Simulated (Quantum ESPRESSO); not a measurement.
# The valence band of TiS2 as photoemission sees it, part 22 of 22

Wanted: projected DOS of TiS2, weighted into photoemission and X-ray emission spectra, at several levels of theory.

Quantum ESPRESSO 7.5; DFT, PBE, plane waves, ultrasoft GBRV pseudopotentials, scalar-relativistic (the session's first sound run).

So far. Step 18 (Other settings: self-consistent run: diagonalization = …): Against step 2 (now other solver), the free energy stays within 0.05 meV an atom and the pressure goes from 0.416 GPa to 0.385 GPa. The two runs end at the same energy. Step 21 (Other settings: self-consistent run): Against step 2, the free energy moves by +0.1 meV an atom and the pressure goes from 0.416 GPa to 0.386 GPa.

The database entry behind the starting cell is an old determination (1949), so it need not match the best structure at ambient conditions.

## Step 23: Projected DOS and spectra

Level of this step: DFT, PBE, plane waves, ultrasoft GBRV pseudopotentials, scalar-relativistic; changed: smearing = "mp", degauss = 0.01029, mixing_beta = 0.1, mixing_mode = "plain" (Quantum ESPRESSO).

projwfc.x splits the states by atom and shell, which the spectra need, since each shell has its own cross section.

The input, projwfc.in:

```
&projwfc
  prefix = 'pes'
  outdir = './tmp'
  filpdos = 'pes'
  ngauss = 0
  degauss = 0.00735
  DeltaE = 0.05
  Emin = -20.18
  Emax = 19.82
/
```

Command:

```bash
OMP_NUM_THREADS=1 mpirun -n 4 projwfc.x -nk 4 -in projwfc.in > projwfc.out
```

What it wrote:

```text
[banner, memory and clock lines left out]
Program PROJWFC v.7.5 starts

          URL

     ./tmp/pes.save/

     IMPORTANT: XC functional enforced from input :
     Exchange-correlation= PBE
                           (   1   4   3   4   0   0   0)
     Any further DFT definition will be discarded
     Please, verify this is what you really want

     G-vector sticks info

     Check: negative core charge=   -0.000003

     negative rho (up, down):  1.631E-03 0.000E+00

     Gaussian broadening (read from input): ngauss,degauss=   0    0.007350

     Calling projwave ....

  Problem Sizes
  natomwfc =           18
  nbnd     =           22
  nkstot   =          131
  npwx     =         1681
  nkb      =           54

     Atomic states used for projection
     (read from pseudopotential files):

     state #   1: atom   1 (Ti ), wfc  1 (l=0 m= 1)
     state #   2: atom   1 (Ti ), wfc  2 (l=1 m= 1)
     state #   3: atom   1 (Ti ), wfc  2 (l=1 m= 2)
     state #   4: atom   1 (Ti ), wfc  2 (l=1 m= 3)
     state #   5: atom   1 (Ti ), wfc  3 (l=0 m= 1)
     state #   6: atom   1 (Ti ), wfc  4 (l=2 m= 1)
     state #   7: atom   1 (Ti ), wfc  4 (l=2 m= 2)
     state #   8: atom   1 (Ti ), wfc  4 (l=2 m= 3)
     state #   9: atom   1 (Ti ), wfc  4 (l=2 m= 4)
     state #  10: atom   1 (Ti ), wfc  4 (l=2 m= 5)
     state #  11: atom   2 (S  ), wfc  1 (l=0 m= 1)
     state #  12: atom   2 (S  ), wfc  2 (l=1 m= 1)
     state #  13: atom   2 (S  ), wfc  2 (l=1 m= 2)
     state #  14: atom   2 (S  ), wfc  2 (l=1 m= 3)
     state #  15: atom   3 (S  ), wfc  1 (l=0 m= 1)
     state #  16: atom   3 (S  ), wfc  2 (l=1 m= 1)
     state #  17: atom   3 (S  ), wfc  2 (l=1 m= 2)
     state #  18: atom   3 (S  ), wfc  2 (l=1 m= 3)

 k =   0.0000000000  0.0000000000  0.0000000000
==== e(   1) =   -49.84141 eV ====
     psi = 0.980*[#   1]+0.006*[#  12]+0.006*[#  16]+0.003*[#   5]+0.002*[#  11]
          +0.002*[#  15]
    |psi|^2 = 1.000
==== e(   2) =   -26.06815 eV ====
     psi = 0.989*[#   2]+0.004*[#  11]+0.004*[#  15]+0.001*[#  12]+0.001*[#  16]

    |psi|^2 = 0.999
==== e(   3) =   -26.02294 eV ====
     psi = 0.498*[#   3]+0.498*[#   4]
    |psi|^2 = 0.999
==== e(   4) =   -26.02294 eV ====
     psi = 0.498*[#   3]+0.498*[#   4]
    |psi|^2 = 0.999
==== e(   5) =    -5.93975 eV ====
     psi = 0.340*[#   5]+0.326*[#  11]+0.326*[#  15]+0.008*[#   1]
    |psi|^2 = 1.000
==== e(   6) =    -4.25813 eV ====
     psi = 0.492*[#  11]+0.492*[#  15]+0.008*[#   2]+0.002*[#  12]+0.002*[#  16]

    |psi|^2 = 0.996
==== e(   7) =     2.48309 eV ====
     psi = 0.390*[#  12]+0.390*[#  16]+0.117*[#   6]+0.045*[#   5]+0.021*[#  11]
          +0.021*[#  15]+0.010*[#   1]
    |psi|^2 = 0.994
==== e(   8) =     5.04195 eV ====
     psi = 0.168*[#   9]+0.168*[#  10]+0.130*[#  13]+0.130*[#  14]+0.130*[#  17]
          +0.130*[#  18]+0.064*[#   7]+0.064*[#   8]
    |psi|^2 = 0.984
==== e(   9) =     5.04195 eV ====
     psi = 0.168*[#   9]+0.168*[#  10]+0.130*[#  13]+0.130*[#  14]+0.130*[#  17]
          +0.130*[#  18]+0.064*[#   7]+0.064*[#   8]
    |psi|^2 = 0.984
==== e(  10) =     7.78447 eV ====
     psi = 0.492*[#  12]+0.492*[#  16]+0.002*[#   2]+0.002*[#  11]+0.002*[#  15]

    |psi|^2 = 0.990
==== e(  11) =     7.88042 eV ====
     psi = 0.247*[#  13]+0.247*[#  14]+0.247*[#  17]+0.247*[#  18]+0.001*[#   3]
          +0.001*[#   4]
    |psi|^2 = 0.991
==== e(  12) =     7.88042 eV ====
     psi = 0.247*[#  13]+0.247*[#  14]+0.247*[#  17]+0.247*[#  18]+0.001*[#   3]
          +0.001*[#   4]
    |psi|^2 = 0.991
==== e(  13) =     8.29984 eV ====
     psi = 0.323*[#   7]+0.323*[#   8]+0.155*[#   9]+0.155*[#  10]
    |psi|^2 = 0.959
==== e(  14) =     8.29984 eV ====
     psi = 0.323*[#   7]+0.323*[#   8]+0.155*[#   9]+0.155*[#  10]
    |psi|^2 = 0.959
==== e(  15) =     8.71538 eV ====
     psi = 0.832*[#   6]+0.058*[#  12]+0.058*[#  16]+0.004*[#   5]+0.001*[#  11]
          +0.001*[#  15]+0.001*[#   1]
    |psi|^2 = 0.955
==== e(  16) =    11.25001 eV ====
     psi = 0.157*[#   9]+0.157*[#  10]+0.118*[#  13]+0.118*[#  14]+0.118*[#  17]
          +0.118*[#  18]+0.091*[#   7]+0.091*[#   8]
    |psi|^2 = 0.970
[...]
psi = 0.157*[#   9]+0.157*[#  10]+0.118*[#  13]+0.118*[#  14]+0.118*[#  17]
          +0.118*[#  18]+0.091*[#   7]+0.091*[#   8]
[...]
psi = 0.003*[#  12]+0.003*[#  16]+0.002*[#  11]+0.002*[#  15]
[...]
psi = 0.550*[#   5]+0.135*[#  11]+0.135*[#  15]+0.040*[#  12]+0.040*[#  16]
          +0.001*[#   6]
[...]
psi = 0.046*[#   6]
[...]
k =   0.0000000000  0.0000000000  0.0748902546
[...]
psi = 0.980*[#   1]+0.007*[#  12]+0.007*[#  16]+0.003*[#   5]+0.002*[#  11]
          +0.002*[#  15]
[...]
psi = 0.989*[#   2]+0.004*[#  11]+0.004*[#  15]+0.001*[#  12]+0.001*[#  16]

[...]
psi = 0.498*[#   3]+0.498*[#   4]
[...]
psi = 0.498*[#   3]+0.498*[#   4]
[...]
psi = 0.335*[#   5]+0.326*[#  11]+0.326*[#  15]+0.008*[#   1]+0.002*[#  12]
          +0.002*[#  16]
[...]
+0.003*[#   5]
[...]
+0.025*[#  15]+0.010*[#   1]
[...]
+0.130*[#  18]+0.064*[#   7]+0.064*[#   8]
[...]
+0.130*[#  18]+0.064*[#   7]+0.064*[#   8]
[...]
+0.002*[#   2]+0.001*[#   5]
[...]
+0.001*[#   4]
[...]
+0.001*[#   4]
[...]
+0.001*[#  14]+0.001*[#  17]+0.001*[#  18]
[...]
+0.001*[#  14]+0.001*[#  17]+0.001*[#  18]
[...]
+0.006*[#  15]+0.001*[#   1]
[...]
+0.119*[#  18]+0.092*[#   7]+0.092*[#   8]
[...]
+0.119*[#  18]+0.092*[#   7]+0.092*[#   8]
[...]
psi = 0.043*[#   6]
[...]
k =   0.0000000000  0.0000000000  0.1497805092
[...]
+0.002*[#  15]
[...]
psi = 0.498*[#   3]+0.498*[#   4]
[...]
psi = 0.498*[#   3]+0.498*[#   4]
[...]
+0.006*[#  16]
[...]
+0.008*[#   2]
[...]
+0.036*[#  15]+0.009*[#   1]
[...]
+0.128*[#  18]+0.065*[#   7]+0.065*[#   8]
[...]
+0.128*[#  18]+0.065*[#   7]+0.065*[#   8]
[...]
+0.004*[#   5]+0.002*[#   2]
[...]
+0.012*[#  10]+0.002*[#   5]+0.002*[#  11]+0.002*[#  15]
[...]
+0.101*[#  18]+0.097*[#   7]+0.097*[#   8]+0.007*[#  12]+0.007*[#  16]
          +0.006*[#  11]+0.006*[#  15]+0.003*[#   5]+0.002*[#   6]
[...]
k =   0.0000000000  0.0962250449  0.1497805092
[...]
+0.012*[#   6]+0.003*[#  11]+0.003*[#  15]+0.001*[#   5]
[...]
+0.008*[#  10]+0.006*[#   5]+0.004*[#  11]+0.004*[#  15]
[...]
+0.007*[#  16]+0.005*[#   5]+0.004*[#  11]+0.004*[#  15]
[...]
+0.007*[#   9]+0.007*[#  10]+0.006*[#  11]+0.006*[#  15]
[...]
+0.003*[#   5]+0.002*[#  12]+0.002*[#  16]+0.002*[#   6]
[...]
+0.003*[#  17]+0.003*[#  18]+0.003*[#   7]+0.003*[#   8]
[...]
+0.001*[#   7]+0.001*[#   8]+0.001*[#   9]+0.001*[#  10]
[...]
psi = 0.032*[#   6]+0.002*[#   9]+0.002*[#  10]
[...]
k =   0.0000000000  0.0962250449  0.2246707638
[...]
psi = 0.989*[#   2]+0.004*[#  11]+0.004*[#  15]
[...]
psi = 0.498*[#   3]+0.498*[#   4]
[...]
+0.027*[#   6]+0.008*[#  11]+0.008*[#  15]+0.004*[#   5]
[...]
+0.007*[#  11]+0.007*[#  15]+0.002*[#  12]+0.002*[#  16]
[...]
+0.005*[#  12]+0.005*[#  16]+0.004*[#  11]+0.004*[#  15]
[...]
k =   0.0000000000  0.0962250449 -0.2995610184
[...]
psi = 0.990*[#   2]+0.004*[#  11]+0.004*[#  15]
[...]
psi = 0.498*[#   3]+0.498*[#   4]
[...]
psi = 0.498*[#   3]+0.498*[#   4]
[...]
psi = 0.002*[#  13]+0.002*[#  14]+0.002*[#  17]+0.002*[#  18]
[...]
k =   0.0000000000  0.1924500897  0.0000000000
[...]
psi = 0.486*[#   3]+0.486*[#   4]+0.020*[#   2]+0.002*[#   5]
[...]
psi = 0.498*[#   3]+0.498*[#   4]
[...]
psi = 0.002*[#  13]+0.002*[#  14]+0.002*[#  17]+0.002*[#  18]
[...]
k =   0.0000000000  0.1924500897  0.0748902546
[...]
psi = 0.486*[#   3]+0.486*[#   4]+0.019*[#   2]+0.002*[#   5]
[...]
psi = 0.498*[#   3]+0.498*[#   4]
[...]
psi = 0.002*[#   7]+0.002*[#   8]+0.002*[#   5]
[...]
k =   0.0000000000  0.1924500897  0.1497805092
[...]
psi = 0.498*[#   3]+0.498*[#   4]
[...]
psi = 0.033*[#   6]+0.006*[#   9]+0.006*[#  10]+0.005*[#   5]
[...]
k =   0.0000000000  0.1924500897  0.2246707638
[...]
psi = 0.498*[#   3]+0.498*[#   4]
[...]
k =   0.0000000000  0.1924500897 -0.2995610184
[...]
psi = 0.498*[#   3]+0.498*[#   4]
[...]
k =   0.0000000000  0.2886751346  0.0000000000
[...]
psi = 0.014*[#   6]+0.003*[#   9]+0.003*[#  10]
[...]
k =   0.0000000000  0.2886751346  0.0748902546
[...]
k =   0.0000000000  0.2886751346  0.1497805092
[...]
k =   0.0000000000  0.2886751346  0.2246707638
[...]
k =   0.0000000000  0.2886751346 -0.2995610184
[...]
psi = 0.002*[#   5]+0.001*[#   7]+0.001*[#   8]
[...]
k =   0.0000000000  0.3849001794  0.0000000000
[...]
k =   0.0000000000  0.3849001794  0.0748902546
[...]
+0
[... cut ...]
  16]+0.038*[#  13]+0.038*[#  14]+0.038*[#  17]+0.038*[#  18]
[...]
+0.002*[#   1]
[...]
k =  -0.0833333333  0.3367876570 -0.1497805092
[...]
+0.002*[#   4]
[...]
k =  -0.0833333333  0.3367876570 -0.2246707638
[...]
+0.002*[#  11]+0.002*[#  15]+0.001*[#   2]
[...]
+0.001*[#  17]+0.001*[#  18]
[...]
+0.003*[#   3]+0.003*[#   4]
[...]
+0.001*[#  15]
[...]
+0.001*[#   4]
[...]
+0.010*[#  16]+0.002*[#  11]+0.002*[#  15]
[...]
+0.008*[#  16]+0.003*[#   5]
[...]
+0.032*[#  18]+0.018*[#  11]+0.018*[#  15]
[...]
+0.002*[#  11]+0.002*[#  15]+0.002*[#  12]+0.002*[#  16]
[...]
+0.001*[#  16]
[...]
k =  -0.0833333333  0.4330127019 -0.0748902546
[...]
+0.002*[#  12]+0.002*[#  16]+0.001*[#   5]
[...]
+0.003*[#  15]+0.001*[#   2]+0.001*[#   5]
[...]
+0.001*[#  17]+0.001*[#  18]
[...]
+0.002*[#  17]+0.002*[#  18]
[...]
+0.002*[#   1]
[...]
+0.001*[#   3]+0.001*[#   4]
[...]
+0.003*[#   3]+0.003*[#   4]+0.002*[#   1]
[...]
+0.021*[#   6]+0.004*[#  11]+0.004*[#  15]+0.003*[#   5]
[...]
+0.002*[#   4]
[...]
+0.017*[#  18]+0.011*[#   5]+0.008*[#  11]+0.008*[#  15]
[...]
+0.006*[#  16]
[...]
+0.010*[#  12]+0.010*[#  16]+0.001*[#  11]+0.001*[#  15]
[...]
+0.003*[#  11]+0.003*[#  15]+0.002*[#   5]+0.001*[#   6]
[...]
+0.015*[#  11]+0.015*[#  15]+0.008*[#   6]+0.004*[#   5]
[...]
+0.006*[#  13]+0.006*[#  14]+0.006*[#  17]+0.006*[#  18]+0.003*[#   6]
          +0.002*[#  11]+0.002*[#  15]+0.001*[#   9]+0.001*[#  10]
[...]
+0.011*[#  12]+0.011*[#  16]+0.010*[#   9]+0.010*[#  10]+0.007*[#  11]
          +0.007*[#  15]+0.005*[#   7]+0.005*[#   8]+0.004*[#   6]+0.003*[#   1]

    |psi|^2 = 0.341
==== e(  20) =    16.21439 eV ====
     psi = 0.017*[#   6]+0.010*[#   9]+0.010*[#  10]+0.009*[#   5]+0.002*[#   7]
          +0.002*[#   8]+0.001*[#  13]+0.001*[#  14]+0.001*[#  17]+0.001*[#  18]

    |psi|^2 = 0.056
==== e(  21) =    17.31088 eV ====
     psi = 0.082*[#   5]+0.008*[#  13]+0.008*[#  14]+0.008*[#  17]+0.008*[#  18]
          +0.005*[#  12]+0.005*[#  16]+0.003*[#   6]+0.003*[#  11]+0.003*[#  15]
          +0.002*[#   7]+0.002*[#   8]+0.001*[#   1]+0.001*[#   9]+0.001*[#  10]

    |psi|^2 = 0.139
==== e(  22) =    18.13131 eV ====
     psi = 0.138*[#   5]+0.014*[#  12]+0.014*[#  16]+0.008*[#  13]+0.008*[#  14]
          +0.008*[#  17]+0.008*[#  18]+0.005*[#  11]+0.005*[#  15]+0.004*[#   7]
          +0.004*[#   8]+0.003*[#   6]+0.002*[#   1]+0.001*[#   9]+0.001*[#  10]

    |psi|^2 = 0.222

 k =  -0.0833333333  0.4330127019 -0.1497805092
==== e(   1) =   -49.83105 eV ====
     psi = 0.981*[#   1]+0.003*[#  13]+0.003*[#  14]+0.003*[#  17]+0.003*[#  18]
          +0.002*[#  12]+0.002*[#  16]+0.001*[#   5]
    |psi|^2 = 1.000
==== e(   2) =   -26.13061 eV ====
     psi = 0.491*[#   3]+0.491*[#   4]+0.004*[#  12]+0.004*[#  16]+0.003*[#  11]
          +0.003*[#  15]+0.001*[#   2]+0.001*[#   5]
    |psi|^2 = 0.999
==== e(   3) =   -26.05279 eV ====
     psi = 0.488*[#   3]+0.488*[#   4]+0.017*[#   2]+0.001*[#  13]+0.001*[#  14]
          +0.001*[#  17]+0.001*[#  18]
    |psi|^2 = 0.999
==== e(   4) =   -26.04578 eV ====
     psi = 0.971*[#   2]+0.009*[#   3]+0.009*[#   4]+0.002*[#  13]+0.002*[#  14]
          +0.002*[#  17]+0.002*[#  18]
    |psi|^2 = 0.999
==== e(   5) =    -4.47672 eV ====
     psi = 0.429*[#  11]+0.429*[#  15]+0.090*[#   5]+0.007*[#  12]+0.007*[#  16]
          +0.005*[#  13]+0.005*[#  14]+0.005*[#  17]+0.005*[#  18]
```

Wall time 1.6 s (4 MPI ranks of Intel Xeon Platinum 8488C (Sapphire Rapids), shared host); 5.7 s of CPU time.

Numbers from this step:

```
share of occupied states in no projected shell : 0.0114 of the occupied states in the window
DOS at the Fermi level                         : 0.438 states/eV/cell
```

This run's widths, added to any smearing of the DOS itself: Gaussian 0.3 eV, Lorentzian 0.2 eV plus 0.08 an eV of depth. The intensity by binding energy, zero at the Fermi level; values in % of the maximum within 13 eV:

```
binding energy (eV)  21.2 eV  100 eV  1486.7 eV  2150 eV  9251.7 eV
                  0     7.38    7.19       4.69     3.46       1.25
                  2     56.5    53.5       37.3     27.5       9.59
                  4     46.6    43.8       34.5     26.1       11.1
                  6     4.15    4.18       4.13     3.40       2.09
                  8    0.914    1.49       3.07     2.92       2.64
                 10    0.421    2.65       9.07     9.00       8.88
                 12        -    25.5       98.3     98.3       98.3
                 14        -    4.16       16.5     16.5       16.6
```

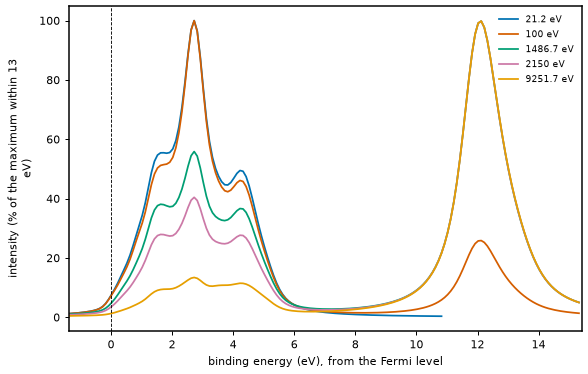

Intensity, plotted against binding energy.

Spectra as before, but with a recipe of its own (widths, and in some runs the light), which changes peak heights and what is resolved: Gaussian 0.3 eV, Lorentzian 0.2 eV plus 0.08 times the binding energy, unpolarised light, analyser at 60°, Fermi edge at 300 K; some photon energies differ too.

Side by side:

| quantity | this run | base run | difference |
| --- | --- | --- | --- |
| DOS at the Fermi level (states/eV/cell) | 0.438 | 0.4293 | 0.00870 |

## Step 24: Results

* least gap on the mesh and the path: under 0.05 eV or none
* strongest listed peak within 13 eV of the zero, at 1486.7 eV: 12.1 eV binding, mostly S 3s
* strongest listed peak within 13 eV of the zero, at 21.2 eV: 2.7 eV binding, mostly S 3p
* Ti 3d centre of the filled part: -3.31 eV (2.3 states an atom)
* PBE: no clear gap, highest Al Kα peak within 13 eV at 12.1 eV (S 3s)
* +U: gap 0.53 eV, highest Al Kα peak within 13 eV at 12.0 eV (S 3s)
* PBEsol: no clear gap, highest Al Kα peak within 13 eV at 11.9 eV (S 3s)
* another hubbard u: gap 1.37 eV, highest Al Kα peak within 13 eV at 12.1 eV (S 3s)
* other settings: no clear gap, highest Al Kα peak within 13 eV at 12.1 eV (S 3s)
* other settings #2: no clear gap, highest Al Kα peak within 13 eV at 12.1 eV (S 3s)

TiS2 is without a gap at the base level, and its valence spectrum changes with photon energy as the shells' cross sections do. At 21.2 eV the valence spectrum has its highest listed peaks within 10.6 eV at 1.7 eV (S 3p), 2.7 eV (S 3p) and 4.3 eV (S 3p). At 1486.7 eV the valence spectrum has its highest listed peak within 13 eV at 12.1 eV (S 3s). The shell named is the one with most of the intensity, cross sections included, not always the one with most states there. In the main run, from 1486.7 eV towards hard X-rays the S 3s share grows by 22 points, as its cross section falls more slowly with photon energy than those of the shells it gains on. At 21.2 eV the area is led by S 3p (81 %), at 5950 eV by S 3s (88 %), a shell that the model's window at 21.2 eV leaves out. Kohn–Sham levels aren't quasiparticle energies, so peak positions are approximate. Each run has its own recipe for the spectra (widths, photon energies, in some runs the light), so peak heights and places can differ between runs for that reason too. The run has no spin polarisation and ends without a clear gap; a semilocal functional can close a small gap by letting bands overlap.

[Logs are printed without paths, hosts, clocks, repeated set-up lines and the standing remarks that a program may print on its own settings, such as how far it seeks lower states.]

[Hosts, paths, dates, database ids (printed as entryN), source tags and the programs' standing remarks are cut or masked in the printed files.]

[Maps of the electrostatic potential energy from the unnamed code leave out the sawtooth potential of an applied field or a dipole correction, so their vacuum need not be flat; work functions include it.]

[Peak lists hold at most the 14 tallest peaks of each spectrum; further lines can be left out.]
